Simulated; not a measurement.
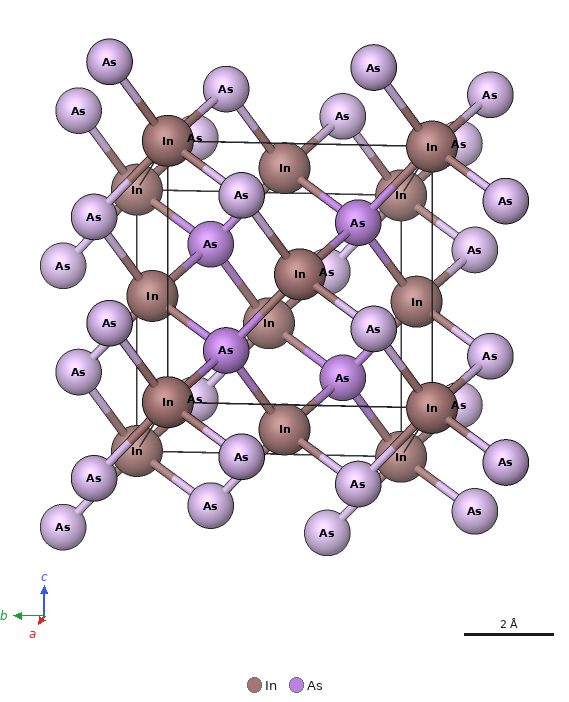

Fig. 1: The structure as given in the input (ball-and-stick view of the cell 4 times as large as that of the calculation, set on its symmetry axes, seen at an oblique angle; neighbours outside the cell are drawn fainter). Near neighbours in the crystal (not all of them lie inside the picture): In has 4 As at 2.61 Å; As has 4 In at 2.61 Å.

## Run report: InAs, field-gradient calculation

- system: InAs (F-43m, 2 atoms in the cell)
- method: DFT, PBE, plane waves, PAW, no spin polarisation

**Input file**
```yaml
crystal:
  lattice:
    - [0.0, 3.018, 3.018]
    - [3.018, 0.0, 3.018]
    - [3.018, 3.018, 0.0]
  atoms:
    - { symbol: In, position: [0.0, 0.0, 0.0] }
    - { symbol: As, position: [0.25, 0.25, 0.25] }
  symmetry: { detect: false }
kpoints:
  mp_grid: { grid: [8, 8, 8] }
scf:
  occupations: { method: fermi_dirac, width: 0.05 }
  mixing: { algorithm: anderson, beta: 0.2, ndim: 16 }
hamiltonian:
  xc: pbe
  pseudopotentials: { kind: paw }
output:
  forces: true
  stress: true
  populations: true
  efg:
    quadrupole_moments_barn: { In: 0.772, As: 0.311 }
    contact_densities: true
basis:
  ecutrho_ratio: 4
```

Hardware: 1 thread of Intel Xeon @ 2.50GHz (Skylake/Cascade Lake), 96 GiB of memory available, shared host.

Launched with:
```bash
dft run input.yaml --threads 1 --pin off --max-ram 3072MiB --backend cpu --events-out ev --progress --plain --runs-dir out
```

**Output**
```
In: output.efg is read without spin–orbit coupling, which moves field gradients at and beside such atoms by some per cent and up to a factor of two; PAW files take it under magnetization.noncollinear and magnetization.spin_orbit
Engine: dft, x86_64-unknown-linux-gnu
Pseudopotentials: kind: paw
Pseudopotential: In, paw, valence charge 13, recommended cutoff 420 eV (normal), In.paw
Pseudopotential: As, paw, valence charge 15, recommended cutoff 420 eV (normal), As.paw
Functional definition: PBE
  parameter kappa = 0.804
  parameter beta = 0.06672455060314922
  exchange = pbe_x(kappa = kappa, mu = beta*pi^2/3)
  correlation = pbe_c(beta = beta)
Crystal: 2 atoms, lattice volume = 54.978 Å³
Basis set: ecut = 420 eV, 1067 PW (Γ), exchange–correlation on 60×60×60 points (8 copies of the dense FFT grid, shifted against one another)
Bands: 18, of which v1, the nominal top of the filled ones, is band 14 counted from 1 (13 counted from 0)
Symmetry: 1 space group operations
k-points: 260 of 512 (time reversal used)
Non-local potential: In, projectors of the file, l = 0: 2, l = 1: 2, l = 2: 2, l = 3: 2
Non-local potential: As, projectors of the file, l = 0: 2, l = 1: 2, l = 2: 3, l = 3: 1
PAW form: soft (Blöchl's): semilocal exchange-correlation on the pseudo side does not see the compensation charge
PAW one-centre angular grid: In, 590 points (default); XC on 64 Gauss nodes
PAW one-centre angular grid: As, 590 points (default); XC on 64 Gauss nodes
Initial density: superposition of atomic densities (neutral atoms: chi_scale 0, normalization atom), corrected by the library's trained network
Initial wavefunctions: pseudopotential atomic-orbital guess
Functional: x = pbe(κ = 0.804, μ = 0.2195149727645171), c = pbe(β = 0.06672455060314922)
SCF iter   1: F=—  HF=-10454.416319 eV  |F-HF|=—  |Δ(HF+E_count)|=         —  Δρ=2.35e-3  dr2=6.55e-3  ethr=1.77e-3  ⟨swp⟩=6.0  Hψ=23127  notcnv=0
preconditioner: auto → none  [insulator: Δε(μ)=0.941 eV  Ē_g=14.778 eV  σ=0.050 eV  W_gap=0.72  n_scr=14 (ndim 16)  ℏωp=21.2 eV  f_vac=0.106  D(μ)=0.06/eV (n_scr^D=0)  ε∞_Penn≈3.1]
SCF iter   2: F=—  HF=-10454.413802 eV  |F-HF|=—  |Δ(HF+E_count)|=   2.52e-3  Δρ=1.42e-3  dr2=2.23e-3  ethr=2.34e-5  ⟨swp⟩=2.2  Hψ=8769  notcnv=0  κ⁻¹=1.0e0(r=1)
SCF iter   3: F=—  HF=-10454.413327 eV  |F-HF|=—  |Δ(HF+E_count)|=   4.75e-4  Δρ=5.39e-4  dr2=2.31e-4  ethr=7.98e-6  ⟨swp⟩=2.0  Hψ=5607  notcnv=0  κ⁻¹=1.2e-2(r=2)
SCF iter   4: F=—  HF=-10454.413349 eV  |F-HF|=—  |Δ(HF+E_count)|=   2.21e-5  Δρ=3.06e-4  dr2=5.85e-5  ethr=8.24e-7  ⟨swp⟩=2.0  Hψ=5382  notcnv=0  κ⁻¹=5.1e-4(r=3)
SCF iter   5: F=—  HF=-10454.413388 eV  |F-HF|=—  |Δ(HF+E_count)|=   3.84e-5  Δρ=1.14e-4  dr2=4.78e-6  ethr=2.09e-7  ⟨swp⟩=2.0  Hψ=8321  notcnv=0  κ⁻¹=3.3e-6(r=4)
SCF iter   6: F=—  HF=-10454.413389 eV  |F-HF|=—  |Δ(HF+E_count)|=   1.61e-6  Δρ=2.46e-5  dr2=2.37e-7  ethr=1.71e-8  ⟨swp⟩=2.0  Hψ=8232  notcnv=0  κ⁻¹=2.9e-7(r=5)
SCF iter   7: F=—  HF=-10454.413390 eV  |F-HF|=—  |Δ(HF+E_count)|=   3.47e-7  Δρ=1.81e-5  dr2=1.24e-7  ethr=3.57e-10  ⟨swp⟩=6.2  Hψ=21253  notcnv=0  κ⁻¹=3.8e-8(r=6)
SCF iter   8: F=-10454.413390 eV  HF=-10454.413390 eV  |F-HF|=1.41e-8  |Δ(HF+E_count)|=   1.06e-8  Δρ=5.44e-6  dr2=9.18e-9  ethr=3.57e-10  ⟨swp⟩=4.8  Hψ=17900  notcnv=0
SCF 1 converged in 8 iterations: F = -10454.413390 eV  dr2 = 9.18e-9
  greatest PAW one-centre occupation: 0.999 electrons in one spin orbital (limit 2), on the As atom at site 1 (counted from 0), in its partial waves of l = 2
SCF converged after 8 iterations
Stability not checked: this state was not tested for a lower state beside it, because the mixer in use, unlike msr1, does not test its closes by its own steps (another_mixer; see scf.mixing.algorithm and scf.lower_state_search)
Free energy (F): -10454.413390 eV
Harris-Foulkes:  -10454.413390 eV  (|F-HF|=1.41e-8)
Internal energy: -10454.412841 eV  (E = F + TS)
E sigma→0 (E₀):  -10454.413115 eV
Entropy (-TS):   -0.000548 eV (-0.274 meV/atom)
Fermi energy:    7.970343 eV
--- Per-component energies (eV) ---
  E_band       = -309.890499
  E_kinetic    = 347.391821
  E_local      = -3267.666858  (includes V_loc(G=0)·N_el)
  E_nonlocal   = -303.268405
  E_hartree    = 1582.491736
  E_xc         = -294.805355
  E_vxc        = -178.992472  (∫ρ·V_xc dr)
  E_paw        = -5990.756398  (= ΣΔE_a)
  E_vpaw       = -72.334184  (= ΣTr[D̂ρ^β])
  E_aug_tail   = 0.000035  (compensation charges beyond the density's cutoff)
  E_ewald      = -2527.799418
  E_smearing   = -0.000548  (= −TS)
  E_closure    = -0.000000  (closes the sum)
  Σ components = -10454.413390   (vs F -10454.413390, Δ=0.00e0)
--- Forces (eV/Å), atoms counted from 1 ---
  atom   1  In    -0.00000019    -0.00000005    -0.00000011
  atom   2  As     0.00000003     0.00000001     0.00000002
  max |Σ_I F_I| component: 1.61e-7 eV/Å
--- Stress (GPa, compression-positive) ---
        4.292037       0.000000      -0.000000
        0.000000       4.292037       0.000000
       -0.000000       0.000000       4.292037
  P = ⅓ Tr σ = 4.2920 GPa (42.920 kbar)
--- PAW observables at the nuclei: V_zz in 10²¹ V/m², potentials from the cell's mean, atoms counted from 1 ---
  atom   1  In V_zz =    +0.000001   η = 0.3307   by run symmetry: not_imposed   C_q = +0.0000 MHz
            electrostatic potential = -7936.926357 V   contact ρ = 1133012.056655 e/Å³
  atom   2  As V_zz =    +0.000001   η = 0.6882   by run symmetry: not_imposed   C_q = +0.0000 MHz
            electrostatic potential = -4515.088087 V   contact ρ = 235496.088292 e/Å³
--- Band table (eV; the first three rows and the last of 260) ---
  k-point 0: bands = ["-27.0534", "-27.0534", "-27.0534", "-27.0453", "-27.0453", "-6.4762", "-6.4762", "-6.4762", "-6.3482", "-6.3482", "-3.9772", "7.7516", "7.9220", "7.9220", "7.9220", "11.8424", "11.8424", "11.8424"]
  k-point 1: bands = ["-27.0534", "-27.0533", "-27.0533", "-27.0453", "-27.0453", "-6.4970", "-6.4702", "-6.4702", "-6.3483", "-6.3483", "-3.8140", "6.0424", "7.7286", "7.7286", "9.0418", "11.9983", "12.1243", "12.1243"]
  k-point 2: bands = ["-27.0534", "-27.0532", "-27.0532", "-27.0452", "-27.0452", "-6.5437", "-6.4573", "-6.4573", "-6.3471", "-6.3471", "-3.3674", "4.2189", "7.3475", "7.3475", "9.1849", "12.5595", "12.5595", "13.1049"]
  k-point 259: bands = ["-27.0534", "-27.0531", "-27.0531", "-27.0452", "-27.0452", "-6.6034", "-6.4439", "-6.4439", "-6.3400", "-6.3400", "-2.4917", "2.1377", "6.9277", "6.9277", "8.8944", "12.6133", "12.6133", "14.7907"]
--- Löwdin populations: 2 sites ---
  site symbol       q [e]
     0     In     12.7056
     1     As     15.2572
  spilling = 0.001330 (of n_electrons = 28.000000)
```

**File populations.tsv**
```
# site	symbol	l	j	q
# orbitals = lowdin
# n_electrons = 28.000000
# spilling = 0.001330
0	In	0_5S	-	1.067650
0	In	1_5P	-	1.656315
0	In	2_4D	-	9.981643
1	As	0_4S	-	1.523469
1	As	1_4P	-	3.736766
1	As	2_3D	-	9.996922
```

**Key numbers**

```csv
quantity,value
outcome,converged
space group (tolerance 0.01 Å),F-43m (216)
electrons treated,28
free energy,−10454.4134 eV
Fermi energy,7.970 eV
pressure,4.29 GPa
field gradient V_zz (10²¹ V/m²),zero at all sites
largest force (length of the vector),under 0.001 eV/Å
wall time,30 s
peak memory,0.63 GiB
```

**Notes**

Settings chosen away from the usual ones: scf.mixing.algorithm = "anderson", scf.mixing.beta = 0.2, scf.mixing.ndim = 16, crystal.symmetry = {"detect": false}, basis.ecutrho_ratio = 4. The program warns: the field gradients leave out spin–orbit coupling.
